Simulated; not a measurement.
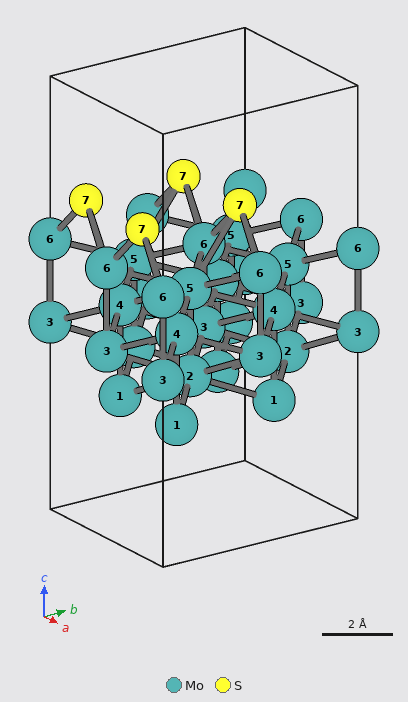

The structure as given in the input (ball-and-stick view of the 2 × 2 repeat of the cell, with the vacuum cut short, seen slightly off an axis; atoms are numbered from 1 in the order of the input). An atom can appear more than once, as a periodic image.

## Mo6S: geometry relaxation (part 1 of 2)

System: Mo6S (slab, 7 atoms in the cell).
Method: DFT PBE, scalar-relativistic, plane waves, PAW, PAW set soft_1, no spin polarisation.

The structure derives from an entry of the Crystallography Open Database. The input holds or restrains some coordinates. Forces given for the steps count only the free coordinates. Figures and captions count atoms from 1; the log counts them from 0 in places.

### Log
```
Engine: dft, x86_64-unknown-linux-gnu
Pseudopotentials: kind: paw
Pseudopotential: Mo, paw, valence charge 14, recommended cutoff 420 eV (normal), [file]
Pseudopotential: S, paw, valence charge 6, recommended cutoff 420 eV (normal), [file]
Functional definition: PBE
  parameter kappa = 0.804
  parameter beta = 0.06672455060314922
  exchange = pbe_x(kappa = kappa, mu = beta*pi^2/3)
  correlation = pbe_c(beta = beta)
Crystal: 7 atoms, lattice volume = 341.854 Å³
Basis set: ecut = 420 eV, 6697 PW (Γ), exchange–correlation on 60×60×270 points (8 copies of the dense FFT grid, shifted against one another)
Bands: 54, of which v1, the nominal top of the filled ones, is band 45 counted from 1 (44 counted from 0)
Symmetry: 1 space group operations
Space group: P1 (ITA 1), of the structure as read, at distance tolerance 7.0e-5 Å
k-points: 20 of 36 (time reversal used)
Non-local potential: Mo, projectors of the file, l = 0: 3, l = 1: 2, l = 2: 2, l = 3: 1
Non-local potential: S, projectors of the file, l = 0: 2, l = 1: 2, l = 2: 1
PAW form: soft (Blöchl's): semilocal exchange-correlation on the pseudo side does not see the compensation charge
PAW one-centre angular grid: Mo, 590 points (default); XC on 64 Gauss nodes
PAW one-centre angular grid: S, 110 points (default); XC on 64 Gauss nodes
Initial density: superposition of atomic densities (neutral atoms: chi_scale 0, normalization atom)
Initial wavefunctions: pseudopotential atomic-orbital guess
Functional: x = pbe(κ = 0.804, μ = 0.2195149727645171), c = pbe(β = 0.06672455060314922)
SCF iter   1: F=—  HF=-30639.054066 eV  |F-HF|=—  |Δ(HF+E_count)|=         —  Δρ=5.77e-2  dr2=3.54e1  ethr=3.10e-3  p=-0.000 e·Å  D=-1.98e-6 V/Å  ΔV_dip=0.00 eV  dr2_dipole=4.08e0  V_vac-E_F(+/−)=6.02/6.02 eV  ⟨swp⟩=9.4  Hψ=5519  notcnv=0
efield: sawtooth ramp at fractional position 0.8264 (placed from the atoms, in the widest stretch of the axis that holds none; the zero of the levels goes with the place), width 0.0400; the density the first Hamiltonian is built on has a dipole p = -0.000 e·Å; the dipole correction subtracts the counter field D = -1.98e-6 V/Å, which shifts the + side's vacuum level by +0.00 eV against the − side's; the planar-averaged density in the ramp window peaks in size at 1.9e-6 e/Å³
preconditioner: auto → LDOS  [metal: Δε(μ)=0.017 eV  Ē_g=4.762 eV  σ=0.100 eV  W_gap=0.10  n_scr=66 (ndim 8)  ℏωp=13.0 eV  f_vac=0.561  D(μ)=4.07/eV (n_scr^D=8)  β→1.0]
SCF iter   2: F=—  HF=-30641.225464 eV  |F-HF|=—  |Δ(HF+E_count)|=    2.17e0  Δρ=6.57e-2  dr2=1.02e2  ethr=3.10e-3  p=-0.391 e·Å  D=-2.07e-1 V/Å  ΔV_dip=4.09 eV  dr2_dipole=1.89e1  V_vac-E_F(+/−)=5.07/0.98 eV  ⟨swp⟩=6.2  Hψ=3146  notcnv=0  defer=48  recentre
SCF iter   3: F=—  HF=-30633.911597 eV  |F-HF|=—  |Δ(HF+E_count)|=    7.31e0  Δρ=1.81e-2  dr2=4.40e0  ethr=3.10e-3  p=-0.101 e·Å  D=-5.34e-2 V/Å  ΔV_dip=1.05 eV  dr2_dipole=8.06e-1  V_vac-E_F(+/−)=5.50/4.45 eV  ⟨swp⟩=4.8  Hψ=3025  notcnv=0  defer=46
SCF iter   4: F=—  HF=-30633.491888 eV  |F-HF|=—  |Δ(HF+E_count)|=   4.20e-1  Δρ=4.56e-3  dr2=1.36e-1  ethr=3.10e-3  p=-0.160 e·Å  D=-8.49e-2 V/Å  ΔV_dip=1.68 eV  dr2_dipole=2.08e-7  V_vac-E_F(+/−)=5.39/3.72 eV  ⟨swp⟩=2.7  Hψ=1529  notcnv=0  defer=46
SCF iter   5: F=—  HF=-30633.473168 eV  |F-HF|=—  |Δ(HF+E_count)|=   1.87e-2  Δρ=1.47e-3  dr2=2.76e-2  ethr=1.51e-4  p=-0.169 e·Å  D=-8.94e-2 V/Å  ΔV_dip=1.77 eV  dr2_dipole=3.73e-3  V_vac-E_F(+/−)=5.35/3.58 eV  ⟨swp⟩=4.0  Hψ=2467  notcnv=0  defer=46
SCF iter   6: F=—  HF=-30633.472898 eV  |F-HF|=—  |Δ(HF+E_count)|=   2.70e-4  Δρ=5.66e-4  dr2=5.32e-3  ethr=3.06e-5  p=-0.170 e·Å  D=-9.00e-2 V/Å  ΔV_dip=1.78 eV  dr2_dipole=9.74e-4  V_vac-E_F(+/−)=5.33/3.55 eV  ⟨swp⟩=2.4  Hψ=1463  notcnv=0  defer=46
SCF iter   7: F=—  HF=-30633.473517 eV  |F-HF|=—  |Δ(HF+E_count)|=   6.19e-4  Δρ=1.91e-4  dr2=3.64e-4  ethr=5.91e-6  p=-0.171 e·Å  D=-9.07e-2 V/Å  ΔV_dip=1.79 eV  dr2_dipole=6.20e-5  V_vac-E_F(+/−)=5.33/3.53 eV  ⟨swp⟩=2.3  Hψ=1350  notcnv=0  defer=46
SCF iter   8: F=—  HF=-30633.473545 eV  |F-HF|=—  |Δ(HF+E_count)|=   2.84e-5  Δρ=7.10e-5  dr2=1.05e-4  ethr=4.04e-7  p=-0.172 e·Å  D=-9.12e-2 V/Å  ΔV_dip=1.80 eV  dr2_dipole=2.82e-5  V_vac-E_F(+/−)=5.33/3.52 eV  ⟨swp⟩=2.0  Hψ=1367  notcnv=0  defer=46
SCF iter   9: F=—  HF=-30633.473541 eV  |F-HF|=—  |Δ(HF+E_count)|=   3.81e-6  Δρ=3.41e-5  dr2=1.60e-5  ethr=1.16e-7  p=-0.173 e·Å  D=-9.18e-2 V/Å  ΔV_dip=1.81 eV  dr2_dipole=2.49e-6  V_vac-E_F(+/−)=5.32/3.51 eV  ⟨swp⟩=2.1  Hψ=1360  notcnv=0  defer=46
SCF iter  10: F=-30633.473540 eV  HF=-30633.473541 eV  |F-HF|=1.06e-6  |Δ(HF+E_count)|=   3.46e-7  Δρ=1.51e-5  dr2=2.02e-6  ethr=1.74e-8  p=-0.174 e·Å  D=-9.22e-2 V/Å  ΔV_dip=1.82 eV  dr2_dipole=2.30e-9  V_vac-E_F(+/−)=5.33/3.50 eV  ⟨swp⟩=25.9  Hψ=11430  notcnv=0
SCF 1 converged in 10 iterations: F = -30633.473540 eV  dr2 = 2.02e-6
  Residual-converged pass: ⟨swp⟩=1.0  Hψ=1160  notcnv=0  max |occ|·‖R‖ = 7.0e-9 eV (tolerance 1.0e-8 eV)  dr2=2.02e-6  dr2_onsite=3.21e-8  max |Δocc| = 8.5e-10
  greatest PAW one-centre occupation: 0.999 electrons in one spin orbital (limit 2), on the Mo atom at site 1 (counted from 0), in its partial waves of l = 0
relax step   1: F+E_penalty+E_count = -30633.47354001 eV  Δ(F+E_penalty+E_count) = +0.000e0 eV  max|allowed force component| = 1.129e0 eV/Å  Δτ_max = 0.0000 Å  (10 SCF iters, dr2 threshold 1.56e-5 eV, accepted)
Initial density: handed on by an earlier stage of this run
Initial wavefunctions: those handed on with the density
iter 1 solved again at ethr=2.86e-4 eV; its pass at ethr=3.10e-3 eV (dr2=2.57e-1 eV) is discarded
SCF iter   1: F=—  HF=-30633.593776 eV  |F-HF|=—  |Δ(HF+E_count)|=         —  Δρ=3.96e-3  dr2=2.29e-1  ethr=2.86e-4  p=-0.174 e·Å  D=-9.22e-2 V/Å  ΔV_dip=1.82 eV  dr2_dipole=8.66e-2  V_vac-E_F(+/−)=5.30/3.48 eV  ⟨swp⟩=2.0  Hψ=3841  notcnv=0  defer=42
efield: sawtooth ramp at fractional position 0.8264 (handed on by an earlier solve), width 0.0400; the density the first Hamiltonian is built on has a dipole p = -0.174 e·Å; the dipole correction subtracts the counter field D = -9.22e-2 V/Å, which shifts the + side's vacuum level by +1.82 eV against the − side's; the planar-averaged density in the ramp window peaks in size at 3.1e-6 e/Å³
preconditioner: auto → LDOS  [metal: Δε(μ)=0.026 eV  Ē_g=4.274 eV  σ=0.100 eV  W_gap=0.15  n_scr=66 (ndim 8)  ℏωp=13.0 eV  f_vac=0.577  D(μ)=7.22/eV (n_scr^D=54)  β→1.0]
SCF iter   2: F=—  HF=-30633.573823 eV  |F-HF|=—  |Δ(HF+E_count)|=   2.00e-2  Δρ=1.87e-3  dr2=2.12e-2  ethr=2.55e-4  p=-0.141 e·Å  D=-7.46e-2 V/Å  ΔV_dip=1.47 eV  dr2_dipole=1.17e-5  V_vac-E_F(+/−)=4.95/3.48 eV  ⟨swp⟩=2.1  Hψ=1526  notcnv=0  defer=42
SCF iter   3: F=—  HF=-30633.570556 eV  |F-HF|=—  |Δ(HF+E_count)|=   3.27e-3  Δρ=1.03e-3  dr2=7.47e-3  ethr=2.35e-5  p=-0.147 e·Å  D=-7.76e-2 V/Å  ΔV_dip=1.53 eV  dr2_dipole=5.28e-6  V_vac-E_F(+/−)=5.01/3.47 eV  ⟨swp⟩=3.0  Hψ=2123  notcnv=0  defer=42
SCF iter   4: F=—  HF=-30633.568813 eV  |F-HF|=—  |Δ(HF+E_count)|=   1.74e-3  Δρ=1.78e-4  dr2=2.41e-4  ethr=8.30e-6  p=-0.145 e·Å  D=-7.66e-2 V/Å  ΔV_dip=1.51 eV  dr2_dipole=1.86e-6  V_vac-E_F(+/−)=4.99/3.47 eV  ⟨swp⟩=2.7  Hψ=1791  notcnv=0  defer=42
SCF iter   5: F=-30633.568771 eV  HF=-30633.568794 eV  |F-HF|=2.26e-5  |Δ(HF+E_count)|=   1.92e-5  Δρ=6.69e-5  dr2=3.30e-5  ethr=8.85e-8  p=-0.144 e·Å  D=-7.63e-2 V/Å  ΔV_dip=1.51 eV  dr2_dipole=1.61e-6  V_vac-E_F(+/−)=4.98/3.47 eV  ⟨swp⟩=22.1  Hψ=12555  notcnv=0
SCF 2 converged in 5 iterations: F = -30633.568771 eV  dr2 = 3.30e-5
relax step   2: F+E_penalty+E_count = -30633.56877093 eV  Δ(F+E_penalty+E_count) = -9.523e-2 eV  max|allowed force component| = 1.153e-2 eV/Å  Δτ_max = 0.1643 Å  (5 SCF iters, dr2 threshold 7.96e-5 eV, accepted)
iter 1 solved again at ethr=3.66e-8 eV; its pass at ethr=3.10e-3 eV (dr2=3.29e-5 eV) is discarded
SCF iter   1: F=—  HF=-30633.568782 eV  |F-HF|=—  |Δ(HF+E_count)|=         —  Δρ=6.69e-5  dr2=3.29e-5  ethr=3.66e-8  p=-0.144 e·Å  D=-7.63e-2 V/Å  ΔV_dip=1.51 eV  dr2_dipole=1.59e-6  V_vac-E_F(+/−)=4.98/3.47 eV  ⟨swp⟩=1.0  Hψ=2680  notcnv=0
efield: sawtooth ramp at fractional position 0.8264 (handed on by an earlier solve), width 0.0400; the density the first Hamiltonian is built on has a dipole p = -0.144 e·Å; the dipole correction subtracts the counter field D = -7.63e-2 V/Å, which shifts the + side's vacuum level by +1.51 eV against the − side's; the planar-averaged density in the ramp window peaks in size at 2.6e-6 e/Å³
preconditioner: auto → LDOS  [metal: Δε(μ)=0.005 eV  Ē_g=4.290 eV  σ=0.100 eV  W_gap=0.03  n_scr=66 (ndim 8)  ℏωp=13.0 eV  f_vac=0.578  D(μ)=7.61/eV (n_scr^D=54)  β→1.0]
SCF iter   2: F=—  HF=-30633.568798 eV  |F-HF|=—  |Δ(HF+E_count)|=   1.63e-5  Δρ=5.10e-5  dr2=1.86e-5  ethr=3.66e-8  p=-0.144 e·Å  D=-7.63e-2 V/Å  ΔV_dip=1.51 eV  dr2_dipole=1.69e-7  V_vac-E_F(+/−)=4.97/3.47 eV  ⟨swp⟩=2.1  Hψ=1768  notcnv=0
SCF iter   3: F=—  HF=-30633.568795 eV  |F-HF|=—  |Δ(HF+E_count)|=   3.05e-6  Δρ=1.60e-5  dr2=1.99e-6  ethr=2.07e-8  p=-0.144 e·Å  D=-7.63e-2 V/Å  ΔV_dip=1.51 eV  dr2_dipole=1.58e-7  V_vac-E_F(+/−)=4.97/3.47 eV  ⟨swp⟩=2.0  Hψ=1747  notcnv=0
SCF iter   4: F=-30633.568795 eV  HF=-30633.568795 eV  |F-HF|=3.58e-9  |Δ(HF+E_count)|=   2.90e-7  Δρ=3.60e-6  dr2=8.44e-8  ethr=1.11e-10  p=-0.144 e·Å  D=-7.64e-2 V/Å  ΔV_dip=1.51 eV  dr2_dipole=5.99e-9  V_vac-E_F(+/−)=4.97/3.47 eV  ⟨swp⟩=11.6  Hψ=9740  notcnv=0
SCF 3 converged in 4 iterations: F = -30633.568795 eV  dr2 = 8.44e-8
relax step   3: F+E_penalty+E_count = -30633.56879531 eV  Δ(F+E_penalty+E_count) = -2.438e-5 eV  max|allowed force component| = 1.355e-2 eV/Å  Δτ_max = 0.0000 Å  (4 SCF iters, accepted)
```

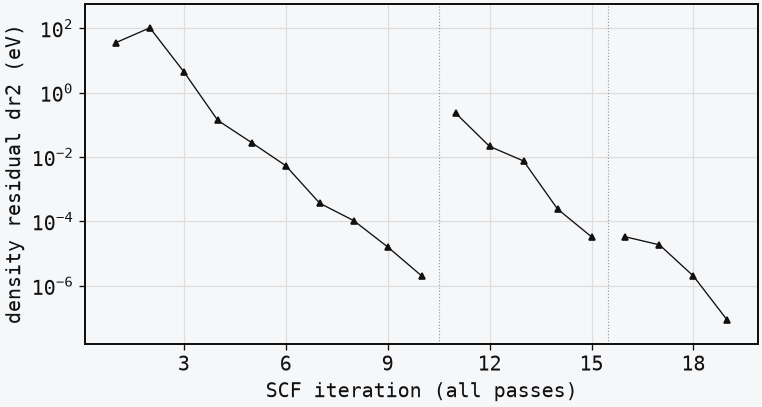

Convergence of the self-consistent field: density residual dr2 against the SCF iteration. The dotted lines part the SCF passes of the relaxation: geometry steps, rejected trials and re-solves on a re-selected basis. The passes take 10, 5 and 4 iterations.

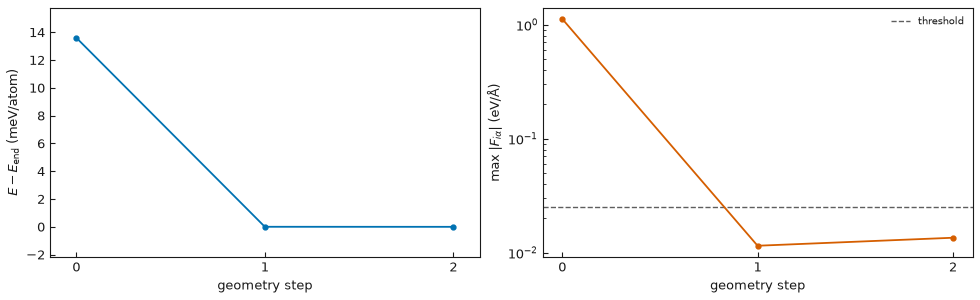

Progress of the restrained relaxation, step by step (the first geometry is step 0 here and step 1 in the log).

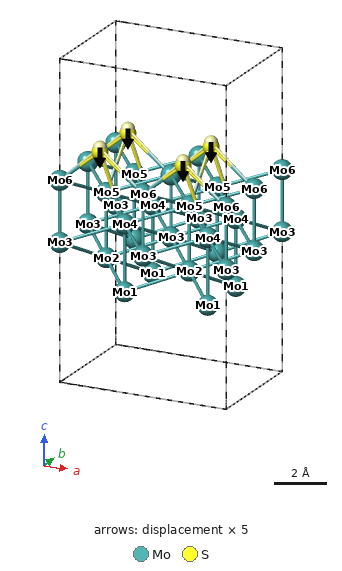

Start (faint) and end (solid) with the displacements as black arrows, magnified 5 times (ball-and-stick view of the 2 × 2 repeat of the cell, with the vacuum cut short, seen slightly off an axis). The energy falls by 13.6 meV per atom in 2 geometry steps. The largest force component goes from 1.1 to 0.014 eV/Å. The largest move is that of S7, 0.16 Å. Mo stays in place. The lattice vectors keep their values. Among the contacts that change: Mo4–S7 3.192 → 3.036 Å, Mo5–S7 2.853 → 2.727 Å, Mo6–S7 2.292 → 2.193 Å. Among the angles that change: S7–Mo6–S7 110.7° → 116.4°, Mo6–S7–Mo6 110.7° → 116.4°, Mo4–S7–Mo6 64.9° → 68.9°. (Atoms are counted from 1 in the order of the input.)

Time and hardware: the PBE relaxation behind this (7 atoms in its input) took 40 s (wall time) on one thread of AMD EPYC 9R45 (Zen 5), with a peak memory of 0.7 GiB. Launch command: `dft run input.yaml --threads 1 --pin off --max-ram 3072MiB --backend cpu --events-out ev --progress --plain --runs-dir out`. The host was shared, and the program was a development build.
